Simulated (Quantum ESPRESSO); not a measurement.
**SiC (Moissanite 3C) under uniaxial strain along [110]**

How do the gap, the valleys and the masses of SiC (Moissanite 3C) change under stress along [110]? The cell was relaxed beforehand at this level; its volume lies 1.5 % over that of the starting entry.

Calculated with Quantum ESPRESSO 7.5; DFT PBE, scalar-relativistic, plane waves, PseudoDojo norm-conserving pseudopotentials, table sr-pbe-0.4.1-standard.

### Step 1. The starting structure

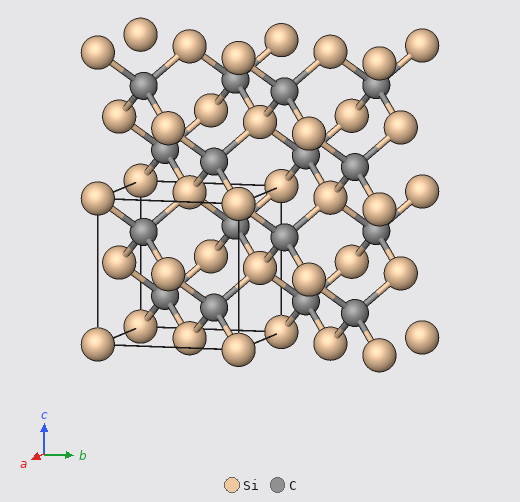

Start, viewed slightly off an axis; silicon light orange, carbon grey. 1×2×2 cells are drawn. This picture shows the conventional cell, with its axes. Bonds to atoms that aren't drawn are left out. Some periodic images of atoms are drawn too.

### Step 2. Ground state

The ground state of the cell from which the strained cells are made.

The input, scf.in:

```
&CONTROL
  calculation = 'scf'
  prefix      = 'x'
  outdir      = './tmp'
  pseudo_dir  = './pseudo'
  tprnfor     = .true.
  tstress     = .true.
/
&SYSTEM
  ibrav       = 0
  nat         = 2
  ntyp        = 2
  ecutwfc     = 82.0
  occupations = 'fixed'
  nbnd        = 6
/
&ELECTRONS
  conv_thr         = 1.0d-12
  mixing_beta      = 0.7
  electron_maxstep = 100
/
ATOMIC_SPECIES
 Si     28.0850  Si.upf
 C      12.0110  C.upf
CELL_PARAMETERS angstrom
     0.000000000    2.189705844    2.189705844
     2.189705844    0.000000000    2.189705844
     2.189705844    2.189705844    0.000000000
ATOMIC_POSITIONS crystal
 Si     0.000000000   0.000000000   0.000000000
 C      0.750000000   0.750000000   0.750000000
K_POINTS automatic
 8 8 8 0 0 0
```

Started as:

```console
$ OMP_NUM_THREADS=1 mpirun -n 4 pw.x -nk 4 -in scf.in > scf.out
```

The log of the run:

```text
Program PWSCF v.7.5

     This program is part of the open-source Quantum ESPRESSO suite
     for quantum simulation of materials; please cite
         "P. Giannozzi et al., J. Phys.:Condens. Matter 21 395502 (2009);
         "P. Giannozzi et al., J. Phys.:Condens. Matter 29 465901 (2017);
         "P. Giannozzi et al., J. Chem. Phys. 152 154105 (2020);
     in publications or presentations arising from this work. More details at

     Message from routine setup:
[...]
Total force =     0.000000     Total SCF correction =     0.000000

     Computing stress (Cartesian axis) and pressure

          total   stress  (Ry/bohr**3)                   (kbar)     P=        0.14
[...]
0.00000000   0.00000098   0.00000000            0.00        0.14        0.00
   0.00000000   0.00000000   0.00000098            0.00        0.00        0.14

     Writing all to output data dir ./tmp/x.save/ :
     XML data file, charge density, pseudopotentials, collected wavefunctions

   JOB DONE.
[key lines of the parts left out:]
!    total energy              =     -20.54023728 Ry
convergence has been achieved in  17 iterations
```

Run time: 3.2 s. Hardware: 4 MPI ranks of Arm Neoverse V2, shared host; peak memory 0.08 GiB; 13 s of CPU time.

This step gave:

- free energy: -279.4642 eV
- energy per atom: -139.7321 eV
- volume per atom: 10.50 Å³
- pressure: 0.01400 GPa
- gap on the ground-state mesh: 1.375 eV

At this level the gap is 1.37 eV on the k-mesh of the self-consistent run, which can miss the band edges.

### Step 3. Cell, strain +0 %

The unstrained member of the series.

scf.in: that of step 2 with these lines changed.

```diff
@@ -13,7 +13,8 @@
   ecutwfc     = 82.0
-  occupations = 'fixed'
-  nbnd        = 6
+  occupations = 'smearing'
+  smearing    = 'gaussian'
+  degauss     = 0.001
 /
 &ELECTRONS
-  conv_thr         = 1.0d-12
+  conv_thr         = 1.0d-10
   mixing_beta      = 0.7
```

The log of the run:

```text
[banner, memory and clock lines left out]
Program PWSCF v.7.5

     Message from routine setup:
     using ibrav=0 with symmetry is DISCOURAGED, use correct ibrav instead

     G-vector sticks info

     bravais-lattice index     =            0
     lattice parameter (alat)  =       5.8519  a.u.
     unit-cell volume          =     141.7046 (a.u.)^3
     number of atoms/cell      =            2
     number of atomic types    =            2
[...]
Total force =     0.000000     Total SCF correction =     0.000000

     Computing stress (Cartesian axis) and pressure

          total   stress  (Ry/bohr**3)                   (kbar)     P=        0.14
   0.00000096   0.00000000  -0.00000000            0.14        0.00       -0.00
   0.00000000   0.00000096  -0.00000000            0.00        0.14       -0.00
  -0.00000000  -0.00000000   0.00000096           -0.00       -0.00        0.14

     XML data file, charge density, pseudopotentials, collected wavefunctions
[key lines of the parts left out:]
!    total energy              =     -20.54023728 Ry
the Fermi energy is    10.4172 ev
convergence has been achieved in  11 iterations
```

Wall time 2.8 s (4 MPI ranks); peak memory 0.08 GiB; 11 s of CPU time.

The pressure is 0.01 GPa.

The run ends at a pressure of 0.01 GPa.

### Step 4. Band edges, strain +0 %

Central differences along 13 directions give the curvature at each extremum. Two step lengths are used, which the caption names.

The input, bands.in:

```
&CONTROL
  verbosity = 'high'
  calculation = 'bands'
  prefix      = 'x'
  outdir      = './tmp'
  pseudo_dir  = './pseudo'
/
&SYSTEM
  nbnd = 12
  ibrav       = 0
  nat         = 2
  ntyp        = 2
  ecutwfc     = 82.0
  occupations = 'smearing'
  smearing    = 'gaussian'
  degauss     = 0.001
/
&ELECTRONS
  diago_full_acc = .true.
  diago_thr_init = 1.0d-9
  conv_thr         = 1.0d-10
  mixing_beta      = 0.7
  electron_maxstep = 100
/
ATOMIC_SPECIES
 Si     28.0850  Si.upf
 C      12.0110  C.upf
CELL_PARAMETERS angstrom
     0.000000000    2.189705844    2.189705844
     2.189705844    0.000000000    2.189705844
     2.189705844    2.189705844    0.000000000
ATOMIC_POSITIONS crystal
 Si     0.000000000   0.000000000   0.000000000
 C      0.750000000   0.750000000   0.750000000
K_POINTS crystal
 106
   0.000000000 -0.500000000 -0.500000000 1
   0.000000000 -0.486059900 -0.486059900 1
   0.013940100 -0.500000000 -0.486059900 1
   0.013940100 -0.486059900 -0.500000000 1
   0.009857139 -0.490142861 -0.480285721 1
  -0.009857139 -0.490142861 -0.500000000 1
   0.009857139 -0.480285721 -0.490142861 1
  -0.009857139 -0.500000000 -0.490142861 1
      [... 98 more points cut here ...]
```

Started as:

```console
$ OMP_NUM_THREADS=1 mpirun -n 4 pw.x -nk 4 -in bands.in > bands.out
```

The log of the run:

```text
[banner, memory and clock lines left out]
Program PWSCF v.7.5

     Atomic positions and unit cell read from directory:
     ./tmp/x.save/

     Message from routine setup:
     using ibrav=0 with symmetry is DISCOURAGED, use correct ibrav instead

     G-vector sticks info

     bravais-lattice index     =            0
     lattice parameter (alat)  =       5.8519  a.u.
     unit-cell volume          =     141.7046 (a.u.)^3
     number of atoms/cell      =            2
     number of atomic types    =            2
     number of electrons       =         8.00
[...]
23.8722  29.1678  31.3365  31.3365

          k =-0.7071 0.0197-0.0000 (  1764 PWs)   bands (ev):

    -1.0326   1.5603   6.1335   6.1355  10.7132  13.6179  23.1102  23.1430
    23.8704  29.1278  31.2269  31.3978

          k =-0.7071 0.0000 0.0197 (  1764 PWs)   bands (ev):

    -1.0326   1.5603   6.1335   6.1355  10.7132  13.6179  23.1102  23.1430
    23.8704  29.1278  31.2269  31.3978

     [... levels at further points cut ...]
          k = 0.0085-0.0085-0.0085 (  1807 PWs)   bands (ev):

    -5.9792   9.2947   9.3095   9.3095  15.3727  16.5231  16.5263  16.5263
    23.7306  23.7306  25.5521  26.4730

     XML data file, pseudopotentials, collected wavefunctions
```

Wall time 7.9 s (4 MPI ranks); peak memory 0.08 GiB.

Principal masses from central differences at 0.008 and 0.03 1/Å; none where several bands meet, where no mass tensor could be fitted or where the gap at the point is too small for a parabola; 0.04 and 0.08 1/Å away from Γ, extrapolated to zero step, since the plane-wave count jumps with k. Band extrema:

| band | point | k1 | k2 | k3 | valleys in the zone | degeneracy | E - E_VBM (eV) | direct gap there (eV) | m1 (m_e) | m2 (m_e) | m3 (m_e) | DOS mass of one valley (m_e) | conductivity mass (m_e) | non-parabolicity (1/eV) |
| --- | --- | --- | --- | --- | --- | --- | --- | --- | --- | --- | --- | --- | --- | --- |
| conduction | X | 0 | 0.5 | 0.5 | 3 | 1 | 1.375 | 4.537 | 0.228 | 0.228 | 0.677 | 0.328 | 0.293 | - |
| valence | Γ | 0 | 0 | 0 | 1 | 3 | 0 | 6.052 | - | - | - | - | - | - |

The gap is 1.375 eV. Spin–orbit coupling, left out, would remix the top valence bands.

### Step 5. Cell, strain -0.5 %

The strain along the axis is imposed. The two axes across it are adjusted in a few runs until their stresses vanish, with the ions relaxed where symmetry leaves them free; the last run is shown.

The cell differs from the one that the last finished run ended in (c 3.097 → 3.081 Å; other edges change by under 0.2 %).

The input, relax.in:

```
&CONTROL
  calculation   = 'relax'
  prefix        = 'x'
  outdir        = './tmp'
  pseudo_dir    = './pseudo'
  tprnfor       = .true.
  tstress       = .true.
  forc_conv_thr = 1.5d-04
  etot_conv_thr = 1.0d-06
  nstep         = 40
/
&SYSTEM
  ibrav       = 0
  nat         = 2
  ntyp        = 2
  ecutwfc     = 82.0
  occupations = 'smearing'
  smearing    = 'gaussian'
  degauss     = 0.001
/
&ELECTRONS
  conv_thr         = 1.0d-10
  mixing_beta      = 0.7
  electron_maxstep = 100
/
&IONS
/
ATOMIC_SPECIES
 Si     28.0850  Si.upf
 C      12.0110  C.upf
CELL_PARAMETERS angstrom
    -0.005154809    2.183912124    2.193595845
     2.183912124   -0.005154809    2.193595845
     2.178757315    2.178757315    0.000000000
ATOMIC_POSITIONS crystal
 Si     0.000000000   0.000000000   0.000000000
 C      0.750000000   0.750000000   0.750000000
K_POINTS automatic
 8 8 8 0 0 0
```

Started as:

```console
$ OMP_NUM_THREADS=1 mpirun -n 4 pw.x -nk 4 -in relax.in > relax.out
```

The log of the run:

```text
[banner, memory and clock lines left out]
Program PWSCF v.7.5

     Message from routine setup:
     using ibrav=0 with symmetry is DISCOURAGED, use correct ibrav instead

     G-vector sticks info

     bravais-lattice index     =            0
     lattice parameter (alat)  =       5.8494  a.u.
     unit-cell volume          =     141.2053 (a.u.)^3
     number of atoms/cell      =            2
     number of atomic types    =            2
[...]
bfgs converged in   3 scf cycles and   2 bfgs steps
     (criteria: energy <  1.0E-06 Ry, force <  1.5E-04 Ry/Bohr)

     End of BFGS Geometry Optimization

     Final energy             =     -20.5401790317 Ry

     File ./tmp/x.bfgs deleted, as requested
Begin final coordinates

ATOMIC_POSITIONS (crystal)
Si               0.0002246118        0.0002246118       -0.0002246118
C                0.7497753882        0.7497753882        0.7502246118
End final coordinates

     XML data file, charge density, pseudopotentials, collected wavefunctions
[key lines of the parts left out:]
!    total energy              =     -20.54017903 Ry
the Fermi energy is    10.5037 ev
convergence has been achieved in   4 iterations
```

Elapsed: 11 s, on 4 MPI ranks; peak memory 0.17 GiB; 44 s of CPU time.

No atom moved by 0.005 Å in the relaxation.

With a free strain of -0.03 % and +0.18 %, built into this cell, the stress on the free axes is gone.

### Step 6. Band edges, strain -0.5 %

The input, bands.in:

```
&CONTROL
  verbosity = 'high'
  calculation   = 'bands'
  prefix        = 'x'
  outdir        = './tmp'
  pseudo_dir    = './pseudo'
/
&SYSTEM
  nbnd = 12
  ibrav       = 0
  nat         = 2
  ntyp        = 2
  ecutwfc     = 82.0
  occupations = 'smearing'
  smearing    = 'gaussian'
  degauss     = 0.001
/
&ELECTRONS
  diago_full_acc = .true.
  diago_thr_init = 1.0d-9
  conv_thr         = 1.0d-10
  mixing_beta      = 0.7
  electron_maxstep = 100
/
ATOMIC_SPECIES
 Si     28.0850  Si.upf
 C      12.0110  C.upf
CELL_PARAMETERS angstrom
    -0.005154809    2.183912124    2.193595845
     2.183912124   -0.005154809    2.193595845
     2.178757315    2.178757315    0.000000000
ATOMIC_POSITIONS crystal
 Si     0.000224612   0.000224612  -0.000224612
 C      0.749775388   0.749775388   0.750224612
K_POINTS crystal
 212
   0.000000000  0.500000000  0.500000000 1
  -0.000032817  0.513903216  0.513870400 1
   0.013903216  0.499967183  0.513870400 1
   0.013964865  0.513964865  0.500000000 1
   0.009807854  0.509807854  0.519615708 1
  -0.009854263  0.509854263  0.500000000 1
   0.009851446  0.519705709  0.509807854 1
  -0.009897855  0.499956408  0.509807854 1
      [... 204 more points cut here ...]
```

Started as:

```console
$ OMP_NUM_THREADS=1 mpirun -n 4 pw.x -nk 4 -in bands.in > bands.out
```

The log of the run:

```text
[banner, memory and clock lines left out]
Program PWSCF v.7.5

     Atomic positions and unit cell read from directory:
     ./tmp/x.save/

     Message from routine setup:
     using ibrav=0 with symmetry is DISCOURAGED, use correct ibrav instead

     G-vector sticks info

     bravais-lattice index     =            0
     lattice parameter (alat)  =       5.8494  a.u.
     unit-cell volume          =     141.2053 (a.u.)^3
     number of atoms/cell      =            2
     number of atomic types    =            2
     number of electrons       =         8.00
[...]
23.9890  29.2412  31.3750  31.4765

          k = 0.7087 0.0214-0.0000 (  1760 PWs)   bands (ev):

    -0.9884   1.6116   6.1533   6.1588  10.7409  13.6487  23.1534  23.2517
    23.9876  29.2031  31.2757  31.5466

          k = 0.7087 0.0017 0.0197 (  1762 PWs)   bands (ev):

    -0.9883   1.6116   6.1516   6.1608  10.7407  13.6487  23.1201  23.2840
    23.9864  29.2006  31.3665  31.4383

     [... levels at further points cut ...]
          k = 0.1015 0.0559-0.0228 (  1791 PWs)   bands (ev):

    -5.7858   8.5754   9.0356   9.2546  15.7794  16.3960  16.8733  17.1311
    22.3670  23.4988  25.9501  26.8248

     XML data file, pseudopotentials, collected wavefunctions
```

It took 14 s on 4 MPI ranks; peak memory 0.17 GiB.

Principal masses from central differences at 0.008 and 0.03 1/Å; none where several bands meet, where no mass tensor could be fitted or where the gap at the point is too small for a parabola; 0.04 and 0.08 1/Å away from Γ, extrapolated to zero step, since the plane-wave count jumps with k; further search points (duplicates, points on the flank of a listed extremum, points without a mass tensor) are left out. Band extrema:

| band | point | k1 | k2 | k3 | valleys in the zone | degeneracy | E - E_VBM (eV) | direct gap there (eV) | m1 (m_e) | m2 (m_e) | m3 (m_e) | DOS mass of one valley (m_e) | conductivity mass (m_e) | non-parabolicity (1/eV) |
| --- | --- | --- | --- | --- | --- | --- | --- | --- | --- | --- | --- | --- | --- | --- |
| conduction | X | 0 | 0.5 | 0.5 | 2 | 1 | 1.325 | 4.54 | 0.228 | 0.229 | 0.673 | 0.327 | 0.293 | - |
| conduction | X | 0.5 | 0.5 | 0 | 1 | 1 | 1.364 | 4.494 | 0.221 | 0.233 | 0.681 | 0.327 | 0.292 | - |
| valence | Γ | 0 | 0 | 0 | 1 | 1 | 0 | 6.056 | 0.229 | 0.603 | 14.2 | 1.25 | 0.492 | - |

The gap is 1.325 eV, -50 meV against the first member of the series.

### Step 7. Cell, strain +0.5 %

The cell differs from the one that the last finished run ended in (c 3.081 → 3.112 Å, α 60.2 → 59.9°, β 60.2 → 59.9°; other edges change by under 0.2 %).

relax.in: that of step 5 with these lines changed.

```diff
@@ -31,5 +31,5 @@
 CELL_PARAMETERS angstrom
-    -0.005154809    2.183912124    2.193595845
-     2.183912124   -0.005154809    2.193595845
-     2.178757315    2.178757315    0.000000000
+     0.005112430    2.195541943    2.185925299
+     2.195541943    0.005112430    2.185925299
+     2.200654373    2.200654373    0.000000000
 ATOMIC_POSITIONS crystal
```

Started as:

```console
$ OMP_NUM_THREADS=1 mpirun -n 4 pw.x -nk 4 -in relax.in > relax.out
```

The log of the run:

```text
[banner, memory and clock lines left out]
Program PWSCF v.7.5

     Message from routine setup:
     using ibrav=0 with symmetry is DISCOURAGED, use correct ibrav instead

     G-vector sticks info

     bravais-lattice index     =            0
     lattice parameter (alat)  =       5.8547  a.u.
     unit-cell volume          =     142.2142 (a.u.)^3
     number of atoms/cell      =            2
     number of atomic types    =            2
[...]
bfgs converged in   3 scf cycles and   2 bfgs steps
     (criteria: energy <  1.0E-06 Ry, force <  1.5E-04 Ry/Bohr)

     End of BFGS Geometry Optimization

     Final energy             =     -20.5401857049 Ry

     File ./tmp/x.bfgs deleted, as requested
Begin final coordinates

ATOMIC_POSITIONS (crystal)
Si              -0.0002161119       -0.0002161119        0.0002161119
C                0.7502161119        0.7502161119        0.7497838881
End final coordinates

     XML data file, charge density, pseudopotentials, collected wavefunctions
[key lines of the parts left out:]
!    total energy              =     -20.54018570 Ry
the Fermi energy is    10.4018 ev
convergence has been achieved in   4 iterations
```

Run time: 11 s. Hardware: 4 MPI ranks; peak memory 0.17 GiB.

No atom moved by 0.005 Å in the relaxation.

With a free strain of +0.03 % and -0.17 %, built into this cell, the stress on the free axes is gone.

### Step 8. Band edges, strain +0.5 %

The input, bands.in:

```
&CONTROL
  verbosity = 'high'
  calculation   = 'bands'
  prefix        = 'x'
  outdir        = './tmp'
  pseudo_dir    = './pseudo'
/
&SYSTEM
  nbnd = 12
  ibrav       = 0
  nat         = 2
  ntyp        = 2
  ecutwfc     = 82.0
  occupations = 'smearing'
  smearing    = 'gaussian'
  degauss     = 0.001
/
&ELECTRONS
  diago_full_acc = .true.
  diago_thr_init = 1.0d-9
  conv_thr         = 1.0d-10
  mixing_beta      = 0.7
  electron_maxstep = 100
/
ATOMIC_SPECIES
 Si     28.0850  Si.upf
 C      12.0110  C.upf
CELL_PARAMETERS angstrom
     0.005112430    2.195541943    2.185925299
     2.195541943    0.005112430    2.185925299
     2.200654373    2.200654373    0.000000000
ATOMIC_POSITIONS crystal
 Si    -0.000216112  -0.000216112   0.000216112
 C      0.750216112   0.750216112   0.749783888
K_POINTS crystal
 159
   0.000000000  0.500000000  0.500000000 1
   0.000032547  0.513977254  0.514009801 1
   0.013977254  0.500032547  0.514009801 1
   0.013916033  0.513916033  0.500000000 1
   0.009906425  0.509906425  0.519812850 1
  -0.009860397  0.509860397  0.500000000 1
   0.009863135  0.519723532  0.509906425 1
  -0.009817107  0.500043290  0.509906425 1
      [... 151 more points cut here ...]
```

Started as:

```console
$ OMP_NUM_THREADS=1 mpirun -n 4 pw.x -nk 4 -in bands.in > bands.out
```

The log of the run:

```text
[banner, memory and clock lines left out]
Program PWSCF v.7.5

     Atomic positions and unit cell read from directory:
     ./tmp/x.save/

     Message from routine setup:
     using ibrav=0 with symmetry is DISCOURAGED, use correct ibrav instead

     G-vector sticks info

     bravais-lattice index     =            0
     lattice parameter (alat)  =       5.8547  a.u.
     unit-cell volume          =     142.2142 (a.u.)^3
     number of atoms/cell      =            2
     number of atomic types    =            2
     number of electrons       =         8.00
[...]
23.7618  29.0951  31.1387  31.2940

          k = 0.7056 0.0181-0.0000 (  1768 PWs)   bands (ev):

    -1.0768   1.5091   6.1081   6.1173  10.6849  13.5862  22.9586  23.1286
    23.7594  29.0531  31.1366  31.2392

          k = 0.7056-0.0016 0.0197 (  1770 PWs)   bands (ev):

    -1.0768   1.5091   6.1100   6.1151  10.6850  13.5862  22.9915  23.0963
    23.7608  29.0559  31.0472  31.3535

     [... levels at further points cut ...]
          k = 0.0085-0.0085-0.0085 (  1807 PWs)   bands (ev):

    -5.9957   9.2337   9.2639   9.2826  15.2810  16.4132  16.4532  16.5076
    23.5998  23.7290  25.4530  26.3668

     XML data file, pseudopotentials, collected wavefunctions
```

Elapsed: 11 s, on 4 MPI ranks; peak memory 0.17 GiB.

Principal masses from central differences at 0.008 and 0.03 1/Å; none where several bands meet, where no mass tensor could be fitted or where the gap at the point is too small for a parabola; 0.04 and 0.08 1/Å away from Γ, extrapolated to zero step, since the plane-wave count jumps with k; none for the valence maximum, since another band lies close below it and the curvature changes within a few kT or between the two step lengths. Band extrema:

| band | point | k1 | k2 | k3 | valleys in the zone | degeneracy | E - E_VBM (eV) | direct gap there (eV) | m1 (m_e) | m2 (m_e) | m3 (m_e) | DOS mass of one valley (m_e) | conductivity mass (m_e) | non-parabolicity (1/eV) |
| --- | --- | --- | --- | --- | --- | --- | --- | --- | --- | --- | --- | --- | --- | --- |
| conduction | X | 0 | 0.5 | 0.5 | 2 | 1 | 1.372 | 4.527 | 0.227 | 0.229 | 0.68 | 0.328 | 0.293 | - |
| conduction | X | 0.5 | 0.5 | 0 | 1 | 1 | 1.331 | 4.497 | 0.223 | 0.236 | 0.673 | 0.328 | 0.294 | - |
| valence | Γ | 0 | 0 | 0 | 1 | 1 | 0 | 5.986 | - | - | - | - | - | - |

The gap is 1.331 eV, -44 meV against the first member of the series.

(Continued in part 2 of 3.)

[Launcher and loader lines and one remark on files are left out of these logs.]

[Logs are printed without paths, hosts, clocks, repeated set-up lines and the standing remarks that a program may print on its own settings, such as how far it seeks lower states.]

[Hosts, paths, dates, database ids (printed as entryN), source tags and the programs' standing remarks are cut or masked in the printed files.]
